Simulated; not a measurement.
# C5H5Cl2F3O3Ti: a spread of methods and bases

Aim: run C5H5Cl2F3O3Ti under a spread of inputs, and see what each costs and gives.

The runs use an electronic-structure code, Gaussian basis; the settings change from run to run.

### 1 The molecule

The geometry comes from an earlier relaxation with PBE0-D4 in a triple-zeta def2 set; it is a stationary point, not always the lowest conformer.

SMILES `CC1=CC(C(F)(F)F)=[O+][Ti-]([OH])([Cl])([Cl])[O]1`, 19 atoms, charge 0, spin multiplicity 1.

Atoms are counted from 1 here; the program's logs count them from 0.

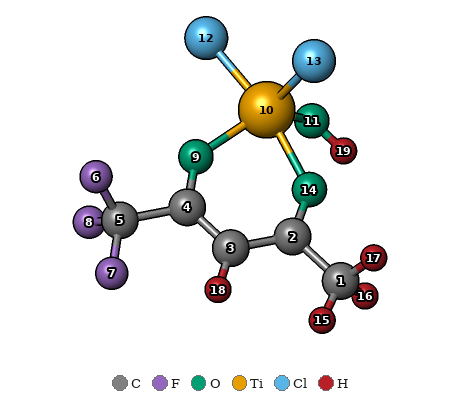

The geometry (carbon grey, fluorine purple, oxygen teal, titanium amber, chlorine blue, hydrogen red); atoms are numbered from 1 in the order of the file.

Geometry (Å):

```mol
C5H5Cl2F3O3Ti
  3D, bonds by distance, orders not assigned

 19 19  0  0  0  0  0  0  0  0999 V2000
   -1.9248   -0.8865    1.7833 C   0  0
   -0.8399   -0.4583    0.8536 C   0  0
   -0.9935    0.7022    0.0618 C   0  0
    0.0033    1.0728   -0.7976 C   0  0
   -0.1665    2.2952   -1.7032 C   0  0
    0.7905    3.1844   -1.4579 F   0  0
   -1.3446    2.8920   -1.5171 F   0  0
   -0.0852    1.9307   -2.9799 F   0  0
    1.1258    0.4930   -0.9540 O   0  0
    2.0490   -1.0122   -0.1250 Ti  0  0
    1.8024   -2.7449   -0.4422 O   0  0
    3.7766   -0.7034   -1.4699 Cl  0  0
    2.9342   -0.5860    1.8443 Cl  0  0
    0.1896   -1.1721    0.8060 O   0  0
   -2.7786   -0.2121    1.7636 H   0  0
   -2.2488   -1.8954    1.5170 H   0  0
   -1.5185   -0.9374    2.7964 H   0  0
   -1.9012    1.2814    0.1178 H   0  0
    1.0881   -3.2480   -0.0406 H   0  0
  1  2  8  0
  2  3  8  0
  3  4  8  0
  4  5  8  0
  5  6  8  0
  5  7  8  0
  5  8  8  0
  4  9  8  0
  9 10  8  0
 10 11  8  0
 10 12  8  0
 10 13  8  0
 10 14  8  0
  1 15  8  0
  1 16  8  0
  1 17  8  0
  3 18  8  0
 11 19  8  0
  2 14  8  0
M  END
```

### 2 r2SCAN0/aug-pcseg-2

Options: a grid of angular degree 11, D3(BJ) with three-body dispersion.

The input, in.yaml:

```yaml
crystal:
  periodic: [false, false, false]
  atoms:
    - {symbol: C, position_ang: [-1.924802, -0.886523, 1.783345]}
    - {symbol: C, position_ang: [-0.839862, -0.458274, 0.853647]}
    - {symbol: C, position_ang: [-0.993495, 0.702220, 0.061790]}
    - {symbol: C, position_ang: [0.003294, 1.072845, -0.797552]}
    - {symbol: C, position_ang: [-0.166500, 2.295207, -1.703159]}
    - {symbol: F, position_ang: [0.790543, 3.184419, -1.457873]}
    - {symbol: F, position_ang: [-1.344592, 2.892009, -1.517087]}
    - {symbol: F, position_ang: [-0.085162, 1.930661, -2.979878]}
    - {symbol: O, position_ang: [1.125779, 0.492979, -0.953990]}
    - {symbol: Ti, position_ang: [2.049011, -1.012180, -0.125021]}
    - {symbol: O, position_ang: [1.802441, -2.744860, -0.442179]}
    - {symbol: Cl, position_ang: [3.776603, -0.703361, -1.469872]}
    - {symbol: Cl, position_ang: [2.934201, -0.586004, 1.844291]}
    - {symbol: O, position_ang: [0.189581, -1.172052, 0.806017]}
    - {symbol: H, position_ang: [-2.778565, -0.212112, 1.763587]}
    - {symbol: H, position_ang: [-2.248779, -1.895383, 1.516966]}
    - {symbol: H, position_ang: [-1.518540, -0.937426, 2.796391]}
    - {symbol: H, position_ang: [-1.901240, 1.281449, 0.117808]}
    - {symbol: H, position_ang: [1.088082, -3.248013, -0.040632]}
basis:
  gaussian: {orbitals: aug-pcseg-2, final_grid: {core_spheres: 5, valence_spheres: 4, degree: 11}}
hamiltonian: {xc: {name: r2SCAN0}, dispersion: d3bjatm}
output: {forces: true}
```

The run is started by

```
$ dft run in.yaml --threads 11 --pin off --events-out ev --progress --plain --max-ram 110592MiB --backend cuda --devices 0, --max-vram 75GiB
```

Output, shortened:

```text
Functional definition: r2SCAN0
  name "r2SCAN0"
  cite "Bursch, Neugebauer, Ehlert & Grimme, J. Chem. Phys. 156, 134105 (2022) doi:10.1063/5.0086040"
  cite "Furness, Kaplan, Ning, Perdew & Sun, J. Phys. Chem. Lett. 11, 8208 (2020) doi:10.1021/acs.jpclett.0c02405"
  cite "Furness, Kaplan, Ning, Perdew & Sun, J. Phys. Chem. Lett. 11, 9248 (2020) doi:10.1021/acs.jpclett.0c03077"
  parent r2scan
[...]
3738 factors; their error is unknown
[...]
mean field -67720.14026182 eV, -2488.6692522621 hartree, gradient 8.1e-5 eV, S^2 0.000000; 0 other end points of the search recorded, 1 dependent functions left out
[...]
reference -67720.14028987 eV, -2488.6692532929 hartree; 71, 71 occupied and 730, 730 virtual orbitals, 3738 factors
Total energy: -67720.37698961 eV, -2488.6779518481 hartree
Atom 0 at    -1.924802    -0.886523     1.783345 Å, force    -0.084018     0.003508     0.074563 eV/Å
Atom 1 at    -0.839862    -0.458274     0.853647 Å, force     0.208466    -0.030214    -0.003929 eV/Å
Atom 2 at    -0.993495     0.702220     0.061790 Å, force     0.209863     0.108683    -0.188439 eV/Å
Atom 3 at     0.003294     1.072845    -0.797552 Å, force    -0.034848    -0.196425     0.151365 eV/Å
Atom 4 at    -0.166500     2.295207    -1.703159 Å, force     0.045426     0.065531    -0.063714 eV/Å
Atom 5 at     0.790543     3.184419    -1.457873 Å, force    -0.245841    -0.244027    -0.050012 eV/Å
Atom 6 at    -1.344592     2.892009    -1.517087 Å, force     0.305720    -0.142260    -0.044414 eV/Å
Atom 7 at    -0.085162     1.930661    -2.979878 Å, force    -0.055432     0.117188     0.252407 eV/Å
Atom 8 at     1.125779     0.492979    -0.953990 Å, force    -0.202764     0.189244     0.059977 eV/Å
Atom 9 at     2.049011    -1.012180    -0.125021 Å, force    -0.020909     0.026202    -0.039649 eV/Å
Atom 10 at     1.802441    -2.744860    -0.442179 Å, force    -0.199769     0.005571     0.190209 eV/Å
Atom 11 at     3.776603    -0.703361    -1.469872 Å, force    -0.035221    -0.026314    -0.011838 eV/Å
Atom 12 at     2.934201    -0.586004     1.844291 Å, force    -0.020161    -0.009483     0.019022 eV/Å
Atom 13 at     0.189581    -1.172052     0.806017 Å, force    -0.383040     0.091944    -0.088331 eV/Å
Atom 14 at    -2.778565    -0.212112     1.763587 Å, force     0.110409    -0.123605     0.048549 eV/Å
Atom 15 at    -2.248779    -1.895383     1.516966 Å, force     0.072626     0.183356     0.071964 eV/Å
Atom 16 at    -1.518540    -0.937426     2.796391 Å, force    -0.006493    -0.025377    -0.234889 eV/Å
Atom 17 at    -1.901240     1.281449     0.117808 Å, force     0.098381    -0.103932    -0.015189 eV/Å
Atom 18 at     1.088082    -3.248013    -0.040632 Å, force     0.237603     0.110409    -0.127652 eV/Å
Dipole moment:    -1.386652    -0.210829     0.514312 e Å
```

It took 6.5 s on 1 × H100 with 11 threads of AMD EPYC 7R13, shared host; peak host memory 1.9 GiB.

Largest force 0.404 eV/Å, dipole 7.18 D.

### 3 B97/def2-mTZVP

in.yaml, as its differences from that of step 2:

```diff
@@ -23,4 +23,3 @@
 basis:
-  gaussian: {orbitals: aug-pcseg-2, final_grid: {core_spheres: 5, valence_spheres: 4, degree: 11}}
-hamiltonian: {xc: {name: r2SCAN0}, dispersion: d3bjatm}
-output: {forces: true}
+  gaussian: {orbitals: def2-mTZVP}
+hamiltonian: {xc: {name: B97}}
```

Same command.

Output, shortened:

```text
Functional definition: B97
  name "B97"
  cite "Becke, J. Chem. Phys. 107, 8554 (1997) doi:10.1063/1.475007"
[...]
      + integral(e_c_pw_opposite_spin*poly(b97_u_opposite, cos0, cos1, cos2))
2874 factors; their error is unknown
[...]
mean field -67720.89823129 eV, -2488.6971071265 hartree, gradient 3.7e-5 eV, S^2 0.000000; 0 other end points of the search recorded, 0 dependent functions left out
reference -67720.89826953 eV, -2488.6971085318 hartree; 71, 71 occupied and 245, 245 virtual orbitals, 2874 factors
Total energy: -67720.89826953 eV, -2488.6971085318 hartree
```

It took 2.2 s on 1 × H100 with 11 threads of AMD EPYC 7R13, shared host; peak host memory 1 GiB.

### 4 HF/6-31G

Options: the search for lower states set to off.

in.yaml, as its differences from that of step 3:

```diff
@@ -23,3 +23,4 @@
 basis:
-  gaussian: {orbitals: def2-mTZVP}
-hamiltonian: {xc: {name: B97}}
+  gaussian: {orbitals: 6-31G}
+hamiltonian: {xc: {name: HF}}
+scf: {lower_state_search: off}
```

The run is started by

```
$ dft run in.yaml --threads 11 --pin off --events-out ev --progress --plain --max-ram 110592MiB --backend cpu
```

Output:

```text
Functional definition: HF
  name "HF"
  cite "Fock, Z. Phys. 61, 126 (1930) doi:10.1007/BF01340294"
  parent pbe
  exchange = exact_x
  correlation = 0
these checks for a lower state are left out or cut short: stability, starts, cluster_reference, orbital_swaps, neighbouring_geometries, increment
1929 factors; integrals over basis functions are off by at most 2.8e-4 eV
mean field evaluation 1: about -67534.8747 eV, gradient 7.8e1 eV
mean field evaluation 2: about -67534.8988 eV, gradient 7.8e1 eV
mean field evaluation 4: about -67549.2445 eV, gradient 1.6e1 eV
mean field evaluation 8: about -67549.8759 eV, gradient 5.1e-1 eV
mean field -67549.87795707 eV, -2482.4122279704 hartree, gradient 2.2e-6 eV, S^2 0.000000; 0 other end points of the search recorded, 0 dependent functions left out
reference -67549.87795707 eV, -2482.4122279704 hartree; 71, 71 occupied and 93, 93 virtual orbitals, 1929 factors
Total energy: -67549.87795707 eV, -2482.4122279704 hartree
Checks for a lower state left out: stability, starts, cluster_reference, orbital_swaps, neighbouring_geometries, increment
```

Wall time 1.3 s (11 threads of AMD EPYC 7R13, shared host); peak memory 0.64 GiB.

### 5 wB97X/def2-mTZVP

in.yaml, as its differences from that of step 4:

```diff
@@ -23,4 +23,4 @@
 basis:
-  gaussian: {orbitals: 6-31G}
-hamiltonian: {xc: {name: HF}}
-scf: {lower_state_search: off}
+  gaussian: {orbitals: def2-mTZVP}
+hamiltonian: {xc: {name: wB97X}}
+output: {forces: true}
```

The run is started by

```
$ dft run in.yaml --threads 11 --pin off --events-out ev --progress --plain --max-ram 110592MiB --backend cuda --devices 0, --max-vram 75GiB
```

Output, shortened:

```text
Functional definition: wB97X
  name "wB97X"
  cite "Chai & Head-Gordon, J. Chem. Phys. 128, 084106 (2008) doi:10.1063/1.2834918"
  cite "Becke, J. Chem. Phys. 107, 8554 (1997) doi:10.1063/1.475007"
[...]
  # The coefficients of nought are those of the uniform gas.
[...]
      + exact_x_lr(omega)
[...]
      + integral(e_c_pw_opposite_spin*poly(b97_u_opposite, 1, cos1, cos2, cos3, cos4))
2838 factors; integrals over basis functions are off by at most 1.0e-3 eV
700 factors; integrals over basis functions are off by at most 8.0e-6 eV
[...]
mean field -67728.34621696 eV, -2488.9708155514 hartree, gradient 6.2e-5 eV, S^2 0.000000; 0 other end points of the search recorded, 0 dependent functions left out
[...]
reference -67728.34616791 eV, -2488.9708137488 hartree; 71, 71 occupied and 245, 245 virtual orbitals, 2838 factors
Total energy: -67728.34616791 eV, -2488.9708137488 hartree
[...]
Atom 9 at     2.049011    -1.012180    -0.125021 Å, force     0.084349    -0.081987    -0.003906 eV/Å
Atom 10 at     1.802441    -2.744860    -0.442179 Å, force     0.130325    -0.050467    -0.106377 eV/Å
Atom 11 at     3.776603    -0.703361    -1.469872 Å, force     0.139537     0.009026    -0.107431 eV/Å
Atom 12 at     2.934201    -0.586004     1.844291 Å, force     0.072354     0.020604     0.145720 eV/Å
Atom 13 at     0.189581    -1.172052     0.806017 Å, force     0.029180    -0.167397     0.075704 eV/Å
Atom 14 at    -2.778565    -0.212112     1.763587 Å, force     0.011926    -0.022267     0.010917 eV/Å
Atom 15 at    -2.248779    -1.895383     1.516966 Å, force     0.005209     0.049475     0.008670 eV/Å
Atom 16 at    -1.518540    -0.937426     2.796391 Å, force    -0.029511     0.011819    -0.044207 eV/Å
Atom 17 at    -1.901240     1.281449     0.117808 Å, force    -0.013857    -0.000756     0.009003 eV/Å
Atom 18 at     1.088082    -3.248013    -0.040632 Å, force    -0.120234    -0.037748     0.077208 eV/Å
Dipole moment:    -1.407951    -0.254399     0.518143 e Å
```

Run time: 2.9 s. Hardware: 1 × H100 with 11 threads of AMD EPYC 7R13, shared host; peak host memory 1.2 GiB.

Largest force 0.468 eV/Å, dipole 7.31 D.

[end of part 1 of 2]
